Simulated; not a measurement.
Ta₂O₅: single-point calculation

- system: Ta₂O₅ (14 atoms in the cell)
- method: DFT PBEsol, scalar-relativistic, plane waves, PAW, no spin polarisation

The structure derives from a Materials Project entry. Figures and captions count atoms from 1; the log counts them from 0 in places.

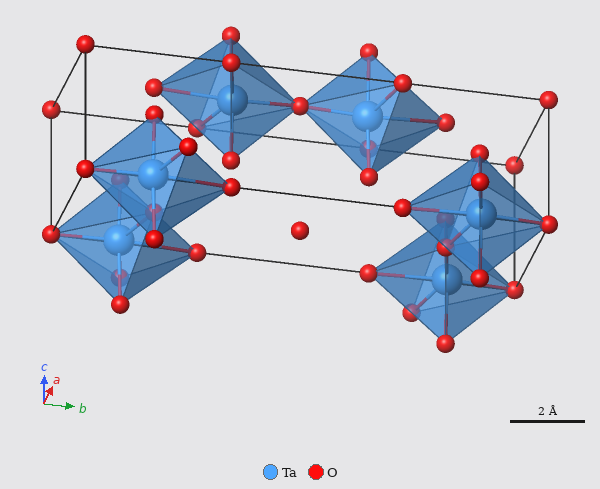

Fig. 1: The input geometry (polyhedral view of the cell of the calculation, seen at an oblique angle; polyhedra are completed across the faces of the cell). An atom can appear more than once, as a periodic image.

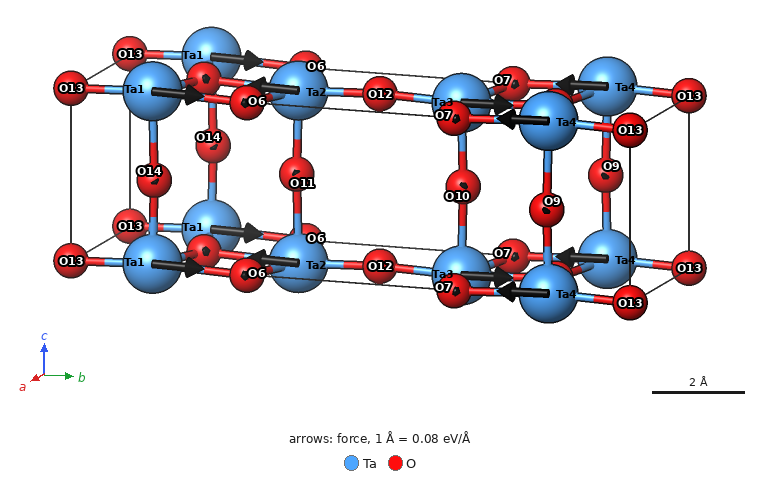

Fig. 2: Forces on the atoms as black arrows (ball-and-stick view of the cell of the calculation, seen slightly off an axis; atoms are numbered from 1 in the order of the input). The largest act on all 4 Ta atoms (0.10 eV/Å). The geometry is not a stationary point of this energy.

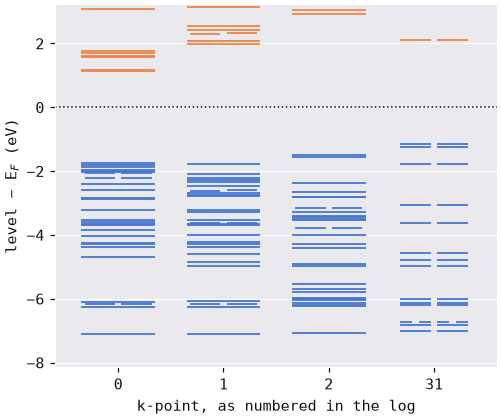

Fig. 3: Kohn–Sham levels near the Fermi level (dotted) at the few k-points that the log prints; levels within 0.02 eV of each other stand side by side. Among these points the highest filled and lowest empty levels are 2.28 eV apart, which is the gap on the mesh.

The input that produced these results follows, with the program's output.

Input:
```yaml
crystal:
  lattice:
    - [3.84085413, 0.0, 0.0]
    - [0.0, 13.0373230544, 0.0]
    - [0.0, 0.0, 3.8741645114]
  atoms:
    - { symbol: Ta, position: [0.0, 0.14579693, 0.02271197] }
    - { symbol: Ta, position: [0.5, 0.35420307, 0.97728803] }
    - { symbol: Ta, position: [0.5, 0.64579693, 0.97728803] }
    - { symbol: Ta, position: [0.0, 0.85420307, 0.02271197] }
    - { symbol: O, position: [0.5, 0.18522554, 0.00205837] }
    - { symbol: O, position: [0.0, 0.31477446, 0.99794163] }
    - { symbol: O, position: [0.0, 0.68522554, 0.99794163] }
    - { symbol: O, position: [0.5, 0.81477446, 0.00205837] }
    - { symbol: O, position: [0.0, 0.85107074, 0.50764741] }
    - { symbol: O, position: [0.5, 0.64892926, 0.49235259] }
    - { symbol: O, position: [0.5, 0.35107074, 0.49235259] }
    - { symbol: O, position: [0.5, 0.5, 0.99500122] }
    - { symbol: O, position: [0.0, 0.0, 0.00499878] }
    - { symbol: O, position: [0.0, 0.14892926, 0.50764741] }
basis:
  ecutwfc: 420
kpoints:
  mp_grid: { grid: [6, 2, 6] }
hamiltonian:
  xc: pbesol
scf:
  occupations: { method: gaussian, width: 0.1 }
output:
  forces: true
  stress: true
  eigenvalues: true
```

Run as:
```bash
dft run input.yaml --threads 4 --pin off --max-ram 12288MiB --backend cpu --events-out ev --progress --plain --runs-dir out
```

Log:
```
Engine: dft, aarch64-unknown-linux-gnu
Pseudopotentials: kind: paw
Pseudopotential: Ta, paw, valence charge 13, recommended cutoff 420 eV (normal), Ta.paw
Pseudopotential: O, paw, valence charge 6, recommended cutoff 420 eV (normal), O.paw
Functional definition: PBEsol
  exchange = pbesol_x
  correlation = pbesol_c
Crystal: 14 atoms, lattice volume = 193.997 Å³
Basis set: ecut = 420 eV, 3823 PW (Γ), exchange–correlation on 54×180×54 points (8 copies of the dense FFT grid, shifted against one another)
Bands: 70, of which v1, the nominal top of the filled ones, is band 56 counted from 1 (55 counted from 0)
Symmetry: 8 space group operations
Space group: Pmmn (ITA 59), of the structure as read, at distance tolerance 5.8e-5 Å
k-points: 32 of 72
Non-local potential: Ta, projectors of the file, l = 0: 3, l = 1: 2, l = 2: 2, l = 3: 1
Non-local potential: O, projectors of the file, l = 0: 2, l = 1: 2, l = 2: 1
PAW form: soft (Blöchl's): semilocal exchange-correlation on the pseudo side does not see the compensation charge
PAW frozen core: Ta, regenerated for the run's functional, and the local potential with it (the file was generated under x = pbe(κ = 0.804, μ = 0.2195149727645171), c = pbe(β = 0.06672455060314922))
PAW frozen core: O, regenerated for the run's functional, and the local potential with it (the file was generated under x = pbe(κ = 0.804, μ = 0.2195149727645171), c = pbe(β = 0.06672455060314922))
PAW one-centre angular grid: Ta, 590 points (default); XC on 64 Gauss nodes
PAW one-centre angular grid: O, 110 points (default); XC on 64 Gauss nodes
Initial density: superposition of atomic densities (neutral atoms: chi_scale 0, normalization atom), corrected by the library's trained network
Initial wavefunctions: pseudopotential atomic-orbital guess
Functional: x = pbesol(κ = 0.804, μ = 0.12345679012345678), c = pbesol(β = 0.046)
SCF iter   1: F=—  HF=-44849.242785 eV  |F-HF|=—  |Δ(HF+E_count)|=         —  Δρ=1.77e-2  dr2=5.24e-1  ethr=1.77e-3  ⟨swp⟩=5.8  Hψ=8773  notcnv=0  defer=1
preconditioner: auto → Resta (q_TF=auto, 2.490 Å⁻¹)  ε∞=5.5  [insulator: Δε(μ)=2.019 eV  Ē_g=11.261 eV  σ=0.100 eV  W_gap=1.00  n_scr=50 (ndim 8)  ℏωp=23.8 eV  f_vac=0.158  D(μ)=0.00/eV (n_scr^D=0)  ε∞_Penn≈5.5]
SCF iter   2: F=—  HF=-44849.130303 eV  |F-HF|=—  |Δ(HF+E_count)|=   1.12e-1  Δρ=4.89e-3  dr2=3.37e-2  ethr=4.68e-4  ⟨swp⟩=2.0  Hψ=3814  notcnv=0  defer=258
SCF iter   3: F=—  HF=-44849.123856 eV  |F-HF|=—  |Δ(HF+E_count)|=   6.45e-3  Δρ=1.41e-3  dr2=2.70e-3  ethr=3.01e-5  ⟨swp⟩=2.0  Hψ=3072  notcnv=0  defer=99
automatic band count: iteration 3 solves 65 bands in place of 70: the levels show a gap, and the empty bands left out lie too high to hold charge; the band table lists the bands solved (type scf.n_extra_bands for more)
SCF iter   4: F=—  HF=-44849.124292 eV  |F-HF|=—  |Δ(HF+E_count)|=   4.36e-4  Δρ=7.33e-4  dr2=8.94e-4  ethr=2.41e-6  ⟨swp⟩=2.2  Hψ=3611  notcnv=0  defer=99
SCF iter   5: F=—  HF=-44849.124162 eV  |F-HF|=—  |Δ(HF+E_count)|=   1.30e-4  Δρ=1.45e-4  dr2=3.98e-5  ethr=7.98e-7  ⟨swp⟩=2.0  Hψ=3223  notcnv=0  defer=99
SCF iter   6: F=—  HF=-44849.124868 eV  |F-HF|=—  |Δ(HF+E_count)|=   7.06e-4  Δρ=6.84e-5  dr2=1.06e-5  ethr=3.55e-8  ⟨swp⟩=2.6  Hψ=3610  notcnv=0  defer=99
SCF iter   7: F=—  HF=-44849.124869 eV  |F-HF|=—  |Δ(HF+E_count)|=   1.15e-6  Δρ=3.21e-5  dr2=2.74e-6  ethr=9.46e-9  ⟨swp⟩=2.0  Hψ=3111  notcnv=0  defer=99
SCF iter   8: F=—  HF=-44849.124871 eV  |F-HF|=—  |Δ(HF+E_count)|=   1.32e-6  Δρ=1.92e-5  dr2=7.21e-7  ethr=2.44e-9  ⟨swp⟩=2.0  Hψ=3168  notcnv=0  defer=99
SCF iter   9: F=-44849.124871 eV  HF=-44849.124871 eV  |F-HF|=1.29e-7  |Δ(HF+E_count)|=   4.60e-7  Δρ=4.11e-6  dr2=5.02e-8  ethr=8.93e-11  ⟨swp⟩=9.1  Hψ=9414  notcnv=0
SCF 1 converged in 9 iterations: F = -44849.124871 eV  dr2 = 5.02e-8
  greatest PAW one-centre occupation: 1.000 electrons in one spin orbital (limit 2), on the Ta atom at site 3 (counted from 0), in its partial waves of l = 0
SCF converged after 9 iterations
Free energy (F): -44849.124871 eV
Harris-Foulkes:  -44849.124871 eV  (|F-HF|=1.29e-7)
Internal energy: -44849.124871 eV  (E = F + TS)
E sigma→0 (E₀):  -44849.124871 eV
Fermi energy:    8.058968 eV
--- Per-component energies (eV) ---
  E_band       = -1107.733534
  E_kinetic    = 3194.688470
  E_local      = -8847.108437  (includes V_loc(G=0)·N_el)
  E_nonlocal   = 551.578116
  E_hartree    = 3275.546339
  E_xc         = -1587.565251
  E_vxc        = -1738.024467  (∫ρ·V_xc dr)
  E_paw        = -34615.684286  (= ΣΔE_a)
  E_vpaw       = -819.991484  (= ΣTr[D̂ρ^β])
  E_aug_tail   = 0.024908  (compensation charges beyond the density's cutoff)
  E_ewald      = -6821.812195
  E_core_change = 1.207465  (= ΣΔE_core)
  E_smearing   = -0.000000  (= −TS)
  E_closure    = 0.000000  (closes the sum)
  Σ components = -44849.124871   (vs F -44849.124871, Δ=0.00e0)
--- Forces (eV/Å), atoms counted from 1 ---
  atom   1  Ta     0.00000000     0.09828581    -0.00243588
  atom   2  Ta     0.00000000    -0.09828581     0.00243588
  atom   3  Ta     0.00000000     0.09828581     0.00243588
  atom   4  Ta     0.00000000    -0.09828581    -0.00243588
  atom   5  O      0.00000000     0.01225022     0.00330375
  atom   6  O      0.00000000    -0.01225022    -0.00330375
  atom   7  O      0.00000000     0.01225022    -0.00330375
  atom   8  O      0.00000000    -0.01225022     0.00330375
  atom   9  O      0.00000000    -0.00504336    -0.00771352
  atom  10  O      0.00000000     0.00504336     0.00771352
  atom  11  O      0.00000000    -0.00504336     0.00771352
  atom  12  O      0.00000000     0.00000000    -0.00036090
  atom  13  O      0.00000000     0.00000000     0.00036090
  atom  14  O      0.00000000     0.00504336    -0.00771352
  max |Σ_I F_I| component: 1.73e-18 eV/Å
--- Stress (GPa, compression-positive) ---
       -1.240362       0.000000       0.000000
        0.000000      -1.314284       0.000000
        0.000000       0.000000      -0.893756
  P = ⅓ Tr σ = -1.1495 GPa (-11.495 kbar)
--- Band table (eV; the first three rows and the last of 32) ---
  k-point 0: bands = ["-60.7352", "-60.7349", "-60.7273", "-60.7269", "-27.5457", "-27.4665", "-27.3799", "-27.3643", "-27.3610", "-27.3006", "-27.2972", "-27.2972", "-27.1956", "-27.1920", "-27.1794", "-27.1758", "-11.4541", "-11.2752", "-10.6546", "-10.6433", "-10.2293", "-9.9880", "-9.9619", "-9.9115", "-9.9111", "-9.7971", "0.9453", "1.7830", "1.8817", "1.8850", "1.9636", "3.3697", "3.6677", "3.7691", "3.8110", "4.0269", "4.2040", "4.3631", "4.4101", "4.4549", "4.5180", "4.8274", "5.1771", "5.2178", "5.4627", "5.6525", "5.8264", "5.8317", "5.9936", "6.0104", "6.0174", "6.0683", "6.0957", "6.1757", "6.2499", "6.3237", "9.1982", "9.2244", "9.6229", "9.6530", "9.7449", "9.8298", "11.1500", "11.3229", "11.3295"]
  k-point 1: bands = ["-60.7351", "-60.7347", "-60.7272", "-60.7268", "-27.5442", "-27.4651", "-27.3787", "-27.3630", "-27.3597", "-27.2994", "-27.2962", "-27.2960", "-27.2256", "-27.2219", "-27.2087", "-27.2051", "-11.4112", "-11.2330", "-10.6399", "-10.6241", "-10.1475", "-9.9301", "-9.6790", "-9.6765", "-9.5996", "-9.5576", "0.9543", "1.7991", "1.8875", "1.8936", "1.9828", "3.0707", "3.2136", "3.4592", "3.6859", "3.7758", "3.8412", "4.0477", "4.3720", "4.3976", "4.4289", "4.4374", "4.5220", "4.7786", "4.8327", "5.2788", "5.3180", "5.3753", "5.4440", "5.4591", "5.6028", "5.7272", "5.7765", "5.8547", "5.9671", "6.2688", "10.0399", "10.1249", "10.3651", "10.3731", "10.4825", "10.6038", "11.2147", "11.3998", "11.6887"]
  k-point 2: bands = ["-60.7348", "-60.7344", "-60.7269", "-60.7265", "-27.5413", "-27.4624", "-27.3765", "-27.3604", "-27.3571", "-27.2969", "-27.2964", "-27.2935", "-27.2845", "-27.2784", "-27.2666", "-27.2628", "-11.3487", "-11.1737", "-10.6214", "-10.6004", "-10.0843", "-9.9143", "-9.0030", "-8.9919", "-8.8758", "-8.8699", "0.9744", "1.8353", "1.8585", "1.9224", "2.0273", "2.0513", "2.0835", "2.2818", "2.3635", "2.5073", "3.0772", "3.1442", "3.6597", "3.7860", "4.0549", "4.2715", "4.2888", "4.5316", "4.5636", "4.6246", "4.6461", "4.7861", "4.9048", "4.9141", "5.2349", "5.2568", "5.3992", "5.6966", "6.4869", "6.5595", "10.9715", "11.1161", "11.6353", "11.6975", "11.8164", "11.8832", "11.9912", "12.0826", "12.6565"]
  k-point 31: bands = ["-60.7297", "-60.7297", "-60.7293", "-60.7293", "-27.5280", "-27.5280", "-27.4990", "-27.4990", "-27.3645", "-27.3645", "-27.3167", "-27.3167", "-27.2991", "-27.2991", "-27.2952", "-27.2952", "-10.3515", "-10.3515", "-9.9759", "-9.9759", "-9.6791", "-9.6791", "-8.4871", "-8.4871", "-8.4727", "-8.4727", "1.0431", "1.0431", "1.2269", "1.2269", "1.3164", "1.3164", "1.3265", "1.3265", "1.8661", "1.8661", "1.9355", "1.9355", "2.0505", "2.0505", "3.0740", "3.0740", "3.2558", "3.2558", "3.4989", "3.4989", "4.4193", "4.4193", "5.0038", "5.0038", "6.2899", "6.2899", "6.8070", "6.8070", "6.9166", "6.9166", "10.1565", "10.1565", "11.9275", "11.9275", "12.5188", "12.5188", "13.0998", "13.0998", "13.3812"]
```

Key numbers:

- outcome: converged
- space group (tolerance 0.01 Å): Pmmn (59)
- electrons treated: 112
- free energy: −44849.1249 eV
- Fermi energy: 8.059 eV
- gap on the k-point mesh: 2.28 eV
- pressure: −1.15 GPa
- largest force (length of the vector): 0.098 eV/Å
- hardware: 4 threads of Arm Neoverse N1, 60 GiB of memory available, shared host
- wall time: 16 s (CPU time 63 s)
- peak memory: 0.77 GiB

Spin–orbit coupling is left out, which matters for Ta.
